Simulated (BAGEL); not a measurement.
**H2O2 (hydrogen peroxide): a chain of runs**

We compute the energy (HF/cc-pVDZ), then the energy (NEVPT2(2,2)/cc-pVDZ), then a single-point energy (CASPT2(2,2)/cc-pVDZ) of H2O2 (hydrogen peroxide). 

The calculation is run with BAGEL 1.2.2.

1 further run of the same task is left out (set aside as unsound or not needed).

**Experimental background.**

Hydrogen peroxide is a twisted chain in which a single O–O bond joins two hydroxyl groups turned out of a common plane. In the gas the O–O bond is 1.4518 ± 0.0006 Å long and the O–H bond 0.962 ± 0.001 Å, with an H–O–O angle of 100.0 ± 0.1° and a dihedral angle of 113.7 ± 0.2° [2]. These are equilibrium parameters, fitted to the rotational constants of HOOH, HOOD and DOOD after coupled-cluster corrections for vibration [2]. They can be compared directly with a computed minimum, though they are not wholly independent of theory.

The measured rotational constants describe the vibrating molecule. For the ground state of HOOH, A, B and C are 301730.35, 26168.41 and 25158.11 MHz, and for DOOD 165084.51, 23328.73 and 22018.50 MHz, all quoted from earlier work [2]. Vibrational averaging places them below the constants of the static equilibrium structure, so a calculation at the minimum should give larger ones.

The two hydroxyl groups can also tunnel through the trans barrier between mirror-image forms, which splits the ground state. In HOOD, studied by submillimetre and far-infrared spectroscopy in a flowing gas of mixed isotopologues at room temperature, the splitting is 173461.54 ± 0.02 MHz [2], or roughly 6 cm⁻¹. The fit includes interaction between the two sublevels and gives each its own constants: A, B and C are 212836.71, 24848.38 and 23397.99 MHz in the lower, and 212665.34, 24812.97 and 23447.92 MHz in the upper, with fit uncertainties below 0.1 MHz [2]. A static calculation has no such splitting; it appears only when the torsional motion is solved on the potential. It also depends strongly on isotope, and in HOOH is roughly twice as large.

The infrared bands belong to H₂O₂ in ices and are doubtful as frequencies of the free molecule. After electron-irradiated water ice had been warmed to 170 K and most of the water had sublimed, the residue showed the asymmetric bend at 1389 cm⁻¹, the symmetric bend at 1454 cm⁻¹ and their combination at 2848 cm⁻¹ [3]. In the crystalline water ice at 12 K the combination band lay at 2851 ± 2 cm⁻¹ and was about 45 cm⁻¹ wide [3]. Hydrogen bonding stiffens the bends, the asymmetric one most, and so puts them well above their gas-phase positions. H₂¹⁸O₂, formed at 10 K in an ice grown from acetylene, ¹⁸O₂ and hydrogen atoms, absorbed at 832 and 1384 cm⁻¹ in reflection–absorption spectra [1]; the lower band is probably the O–O stretch.

Sources

[1] "Formation of complex molecules in translucent clouds: Acetaldehyde, vinyl alcohol, ketene, and ethanol via nonenergetic processing of C2H2 ice" (2020, arXiv:2002.06971)
[2] "Accidental Interaction in the Torsional Spectrum of Singly Deuterated Hydrogen Peroxide HOOD" (2021, arXiv:2105.09186)
[3] "Formation of Hydrogen, Oxygen, and Hydrogen Peroxide in Electron Irradiated Crystalline Water Ice" (2005, arXiv:astro-ph/0511548)

This is context; the session makes no direct comparison.

## (1) The molecule

H2O2 has 4 atoms, charge 0, and is taken as a singlet. SMILES: `OO`. The O2–H4 distance was set to 2.219 Å, away from the relaxed value. At this shape a bond of the SMILES string is far longer than usual.

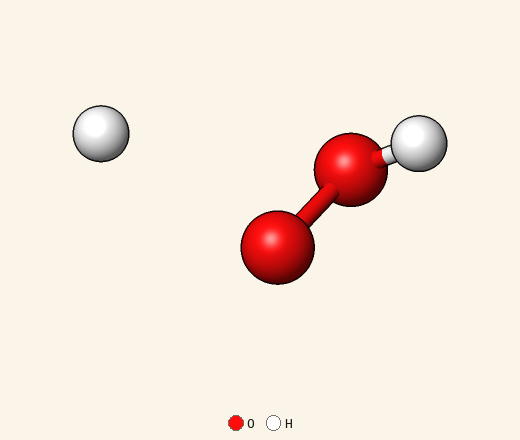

The structure, seen from a chosen angle (oxygen red, hydrogen white).

## (2) The energy at HF/cc-pVDZ (density fitting with svp-jkfit) (run 1)

Input file input.json:

```json
{ "bagel": [

{
  "title": "molecule",
  "basis": "cc-pvdz.json",
  "df_basis": "svp-jkfit",
  "angstrom": true,
  "geometry": [
    { "atom": "O", "xyz": [   -0.751749,   -0.894931,    1.215982 ] },
    { "atom": "O", "xyz": [   -0.216649,    0.414569,    1.392282 ] },
    { "atom": "H", "xyz": [   -0.078549,   -1.430831,    1.652782 ] },
    { "atom": "H", "xyz": [    0.252100,    0.969800,   -0.704900 ] }
  ]
},
{
  "title": "hf"
},
{
  "title": "print",
  "file": "orbitals.molden",
  "orbitals": true
}

]}
```

The basis set cc-pVDZ is read from a file made from the Basis Set Exchange's data (not shown).

Command:

```sh
$ BAGEL_NUM_THREADS=1 BAGEL input.json > input.out
```

The program printed:

```text
* using 1 threads per process

  ===============================================================
  ===============================================================

  *** Geometry ***

  { "atom" : "O", "xyz" : [     -1.420600,     -1.691174,      2.297873 ] },
  { "atom" : "O", "xyz" : [     -0.409407,      0.783422,      2.631032 ] },
  { "atom" : "H", "xyz" : [     -0.148436,     -2.703879,      3.123305 ] },
  { "atom" : "H", "xyz" : [      0.476400,      1.832656,     -1.332068 ] },

  Number of auxiliary basis functions:      190

  Since a DF basis is specified, we compute 2- and 3-index integrals:
    o Being stored without compression. Storage requirement is 0.002 GB

  Number of basis functions:       38
  Number of electrons      :       18

    * METHOD: MOLECULE                             0.03

  *** RHF ***

  === Nuclear Repulsion ===
    33.9542402211

      * DIIS with orbital gradients will be used.

  === RHF iteration (cc-pvdz.json) ===
      0       -150.30215594          0.02623669           0.00
      1       -150.22222641          0.03937794           0.00
      2       -150.52957022          0.00456319           0.00
      3       -150.53381626          0.00285874           0.00
      4       -150.53554480          0.00096857           0.00
      5       -150.53596819          0.00038539           0.00
      6       -150.53605494          0.00016973           0.00
      7       -150.53606980          0.00004174           0.00
      8       -150.53607052          0.00002505           0.00
      9       -150.53607080          0.00000983           0.00
     10       -150.53607089          0.00000665           0.00
     11       -150.53607095          0.00000500           0.00
     12       -150.53607098          0.00000301           0.00
     13       -150.53607100          0.00000167           0.00
     14       -150.53607100          0.00000068           0.00
     15       -150.53607100          0.00000043           0.00
     16       -150.53607100          0.00000017           0.00
     17       -150.53607100          0.00000007           0.00
     18       -150.53607100          0.00000004           0.00
     19       -150.53607100          0.00000003           0.00
     20       -150.53607100          0.00000002           0.00
     21       -150.53607100          0.00000001           0.00
     22       -150.53607100          0.00000001           0.00
     23       -150.53607100          0.00000001           0.00
    * SCF iteration converged.

    * Permanent dipole moment:
           (   -0.581081,     0.387687,     0.259546) a.u.

    * METHOD: HF                                   0.09

    * METHOD: PRINT                                0.00

  ===============================================================
```

Wall time 0.24 s (1 thread of Arm Neoverse V1, shared host).

## (3) A single-point energy at NEVPT2(2,2)/cc-pVDZ (density fitting with svp-jkfit) (run 2)

Input file input.json:

```json
{ "bagel" : [

{
  "title" : "molecule",
  "basis" : "cc-pvdz.json",
  "df_basis" : "svp-jkfit",
  "angstrom" : true,
  "geometry" : [
    { "atom" : "O", "xyz" : [   -0.751749,   -0.894931,    1.215982 ] },
    { "atom" : "O", "xyz" : [   -0.216649,    0.414569,    1.392282 ] },
    { "atom" : "H", "xyz" : [   -0.078549,   -1.430831,    1.652782 ] },
    { "atom" : "H", "xyz" : [    0.252100,    0.969800,   -0.704900 ] }
  ]
},
{ "title" : "hf" },
{ "title" : "nevpt2", "nstate" : 1, "nact" : 2, "nclosed" : 8, "active" : [9, 10], "maxiter" : 200, "natocc" : true, "ncore" : 2 },
{ "title" : "print", "file" : "orbitals.molden", "orbitals" : true }

]}
```

The basis set cc-pVDZ is read from a file made from the Basis Set Exchange's data (not shown).

Command:

```sh
$ BAGEL_NUM_THREADS=1 BAGEL input.json > input.out
```

The program printed:

```text
* using 1 threads per process

  ===============================================================
  ===============================================================

  *** Geometry ***

  { "atom" : "O", "xyz" : [     -1.420600,     -1.691174,      2.297873 ] },
  { "atom" : "O", "xyz" : [     -0.409407,      0.783422,      2.631032 ] },
  { "atom" : "H", "xyz" : [     -0.148436,     -2.703879,      3.123305 ] },
  { "atom" : "H", "xyz" : [      0.476400,      1.832656,     -1.332068 ] },

  Number of auxiliary basis functions:      190

  Since a DF basis is specified, we compute 2- and 3-index integrals:
    o Being stored without compression. Storage requirement is 0.002 GB

  Number of basis functions:       38
  Number of electrons      :       18

    * METHOD: MOLECULE                             0.03

  *** RHF ***

  === Nuclear Repulsion ===
    33.9542402211

      * DIIS with orbital gradients will be used.

  === RHF iteration (cc-pvdz.json) ===
      0       -150.30215594          0.02623669           0.00
      1       -150.22222641          0.03937794           0.00
      2       -150.52957022          0.00456319           0.00
      3       -150.53381626          0.00285874           0.00
      4       -150.53554480          0.00096857           0.00
      5       -150.53596819          0.00038539           0.00
      6       -150.53605494          0.00016973           0.00
      7       -150.53606980          0.00004174           0.00
      8       -150.53607052          0.00002505           0.00
      9       -150.53607080          0.00000983           0.00
     10       -150.53607089          0.00000665           0.00
     11       -150.53607095          0.00000500           0.00
     12       -150.53607098          0.00000301           0.00
     13       -150.53607100          0.00000167           0.00
     14       -150.53607100          0.00000068           0.00
     15       -150.53607100          0.00000043           0.00
     16       -150.53607100          0.00000017           0.00
     17       -150.53607100          0.00000007           0.00
     18       -150.53607100          0.00000004           0.00
     19       -150.53607100          0.00000003           0.00
     20       -150.53607100          0.00000002           0.00
     21       -150.53607100          0.00000001           0.00
     22       -150.53607100          0.00000001           0.00
     23       -150.53607100          0.00000001           0.00
    * SCF iteration converged.

    * Permanent dipole moment:
           (   -0.581081,     0.387687,     0.259546) a.u.

    * METHOD: HF                                   0.09

    * freezing 2 orbitals
  ---------------------------
      CASSCF calculation
  ---------------------------

    ==== Active orbitals : =====
         Orbital 9
         Orbital 10
    ============================

    * nstate   :      1
    * nclosed  :      8
    * nact     :      2
    * nvirt    :     28
  === CASSCF iteration (cc-pvdz.json) ===

    * Using the second-order algorithm

      0  0      -150.63886443     1.74e-02      0.00

      1  0      -150.67623429     5.92e-03      0.02

      2  0      -150.67769404     3.56e-04      0.03

      3  0      -150.67770512     4.66e-05      0.02

      4  0      -150.67770529     7.44e-06      0.02

      5  0      -150.67770529     1.23e-06      0.02

      6  0      -150.67770529     2.11e-07      0.02

      7  0      -150.67770529     3.84e-08      0.02

      8  0      -150.67770529     7.36e-09      0.02

    * Second-order optimization converged. *

     guess   0:   closed 1.                   open ..

  === FCI iteration ===

      0  0      -150.51735525     1.19e-01      0.00
      1  0      -150.66854926     3.20e-02      0.00
      2  0 *    -150.67770529     2.06e-16      0.00

     * ci vector, state   0, <S^2> = 0.0000
       2.     0.8265010055
       .2    -0.5629352431

  === DF-NEVPT2 calculation ===

    * 3-index integral transformation done
    * assembly done

      NEVPT2 correlation energy:   -0.3502607131      0.02

          (+0)     -0.2784109290
          (+0)'    -0.0128571741
          (+1)     -0.0213248962
          (+1)'    -0.0000000000
          (+2)     -0.0001521704
          (-1)     -0.0371407898
          (-1)'     0.0000000000
          (-2)     -0.0003747536

      NEVPT2 total energy:       -151.0279660026

    * METHOD: NEVPT2                               0.22

    * METHOD: PRINT                                0.00

  ===============================================================
```

Run time: 0.46 s. Hardware: 1 thread of Arm Neoverse V1, shared host.

## (4) The energy at CASPT2(2,2)/cc-pVDZ (density fitting with svp-jkfit) (run 3)

Input file caspt2.json:

```json
{ "bagel": [

{
  "title": "molecule",
  "basis": "cc-pvdz.json",
  "df_basis": "svp-jkfit",
  "angstrom": true,
  "geometry": [
    { "atom": "O", "xyz": [   -0.751749,   -0.894931,    1.215982 ] },
    { "atom": "O", "xyz": [   -0.216649,    0.414569,    1.392282 ] },
    { "atom": "H", "xyz": [   -0.078549,   -1.430831,    1.652782 ] },
    { "atom": "H", "xyz": [    0.252100,    0.969800,   -0.704900 ] }
  ]
},
{
  "title": "hf"
},
{
  "title": "casscf",
  "nstate": 1,
  "nact": 2,
  "nclosed": 8,
  "active": [9, 10],
  "maxiter": 200,
  "natocc": true
},
{
  "title": "print",
  "file": "orbitals.molden",
  "orbitals": true
},
{
  "title": "smith",
  "method": "caspt2",
  "ms": true,
  "xms": true,
  "sssr": true,
  "shift": 0.2,
  "shift_imag": true,
  "ncore": 2
}

]}
```

The basis set cc-pVDZ is read from a file made from the Basis Set Exchange's data (not shown).

Command:

```sh
$ BAGEL_NUM_THREADS=1 BAGEL caspt2.json > caspt2.out
```

The program printed:

```text
* using 1 threads per process

  ===============================================================
  ===============================================================

  *** Geometry ***

  { "atom" : "O", "xyz" : [     -1.420600,     -1.691174,      2.297873 ] },
  { "atom" : "O", "xyz" : [     -0.409407,      0.783422,      2.631032 ] },
  { "atom" : "H", "xyz" : [     -0.148436,     -2.703879,      3.123305 ] },
  { "atom" : "H", "xyz" : [      0.476400,      1.832656,     -1.332068 ] },

  Number of auxiliary basis functions:      190

  Since a DF basis is specified, we compute 2- and 3-index integrals:
    o Being stored without compression. Storage requirement is 0.002 GB

  Number of basis functions:       38
  Number of electrons      :       18

    * METHOD: MOLECULE                             0.03

  *** RHF ***

  === Nuclear Repulsion ===
    33.9542402211

      * DIIS with orbital gradients will be used.

  === RHF iteration (cc-pvdz.json) ===
      0       -150.30215594          0.02623669           0.00
      1       -150.22222641          0.03937794           0.00
      2       -150.52957022          0.00456319           0.00
      3       -150.53381626          0.00285874           0.00
      4       -150.53554480          0.00096857           0.00
      5       -150.53596819          0.00038539           0.00
      6       -150.53605494          0.00016973           0.00
      7       -150.53606980          0.00004174           0.00
      8       -150.53607052          0.00002505           0.00
      9       -150.53607080          0.00000983           0.00
     10       -150.53607089          0.00000665           0.00
     11       -150.53607095          0.00000500           0.00
     12       -150.53607098          0.00000301           0.00
     13       -150.53607100          0.00000167           0.00
     14       -150.53607100          0.00000068           0.00
     15       -150.53607100          0.00000043           0.00
     16       -150.53607100          0.00000017           0.00
     17       -150.53607100          0.00000007           0.00
     18       -150.53607100          0.00000004           0.00
     19       -150.53607100          0.00000003           0.00
     20       -150.53607100          0.00000002           0.00
     21       -150.53607100          0.00000001           0.00
     22       -150.53607100          0.00000001           0.00
     23       -150.53607100          0.00000001           0.00
    * SCF iteration converged.

    * Permanent dipole moment:
           (   -0.581081,     0.387687,     0.259546) a.u.

    * METHOD: HF                                   0.09

  ---------------------------
      CASSCF calculation
  ---------------------------

    ==== Active orbitals : =====
         Orbital 9
         Orbital 10
    ============================

    * nstate   :      1
    * nclosed  :      8
    * nact     :      2
    * nvirt    :     28
  === CASSCF iteration (cc-pvdz.json) ===

    * Using the second-order algorithm

      0  0      -150.63886443     1.74e-02      0.00

      1  0      -150.67623429     5.92e-03      0.02

      2  0      -150.67769404     3.56e-04      0.02

      3  0      -150.67770512     4.66e-05      0.02

      4  0      -150.67770529     7.44e-06      0.02

      5  0      -150.67770529     1.23e-06      0.02

      6  0      -150.67770529     2.11e-07      0.02

      7  0      -150.67770529     3.84e-08      0.02

      8  0      -150.67770529     7.36e-09      0.02

    * Second-order optimization converged. *

     guess   0:   closed 1.                   open ..

  === FCI iteration ===

      0  0      -150.51735525     1.19e-01      0.00
      1  0      -150.66854926     3.20e-02      0.00
      2  0 *    -150.67770529     2.06e-16      0.00

     * ci vector, state   0, <S^2> = 0.0000
       2.     0.8265010055
       .2    -0.5629352431

    * METHOD: CASSCF                               0.19

    * METHOD: PRINT                                0.00

  === SMITH program ===

    * freezing 2 orbitals

    * Approximate memory requirement for SMITH calulation per MPI process:
      o Storage requirement for T-amplitude, lambda, and residual is 0.00 GB
      o Storage requirement for MO integrals is 0.00 GB
    * Calculating and saving rdm4f

    * Zeroth order energy : state  0       -0.4707228186

    * CASPT2 iteration is performed using orthogonal basis

      -------------------------------------------  CASPT2 iteration  ---------------------------------------------------
       #      aibj      arbs      arbi      airj      risj      airs      arst      rist         Etot      error   time
      ------------------------------------------------------------------------------------------------------------------

       0  -0.27767  -0.00047  -0.04041  -0.02445  -0.00023  -0.01315  -0.00000  -0.00000   -0.3563818  0.0011663   0.01
       1  -0.27770  -0.00047  -0.04046  -0.02449  -0.00023  -0.01323  -0.00000  -0.00000   -0.3565782  0.0001387   0.01
       2  -0.27770  -0.00047  -0.04046  -0.02449  -0.00023  -0.01323  -0.00000  -0.00000   -0.3565811  0.0000207   0.01
       3  -0.27770  -0.00047  -0.04046  -0.02449  -0.00023  -0.01323   0.00000  -0.00000   -0.3565812  0.0000031   0.01
       4  -0.27770  -0.00047  -0.04046  -0.02449  -0.00023  -0.01323   0.00000   0.00000   -0.3565812  0.0000004   0.01

      ------------------------------------------------------------------------------------------------------------------

    * CASPT2 energy : state  0     -151.0357210831
        w/o shift correction       -151.0342864718
        reference weight              0.9084815532

    * METHOD: SMITH                                0.07

  ===============================================================
```

Wall time 0.5 s (1 thread of Arm Neoverse V1, shared host).

## (5) Summary of results

```
                                quantity          value
         run 1, HF/cc-pVDZ: total energy  -150.53607 Eh
        run 1, HF/cc-pVDZ: dipole moment         1.89 D
          run 1, HF/cc-pVDZ: HOMO energy      -10.08 eV
          run 1, HF/cc-pVDZ: LUMO energy       -1.72 eV
        run 1, HF/cc-pVDZ: HOMO–LUMO gap        8.36 eV
run 2, NEVPT2(2,2)/cc-pVDZ: total energy  -151.02797 Eh
run 3, CASPT2(2,2)/cc-pVDZ: total energy  -151.03572 Eh
```

**Reading.** One bond (run 1, HF/cc-pVDZ) is far stretched, which a spin-restricted single reference describes badly; a broken-symmetry solution may lie lower.
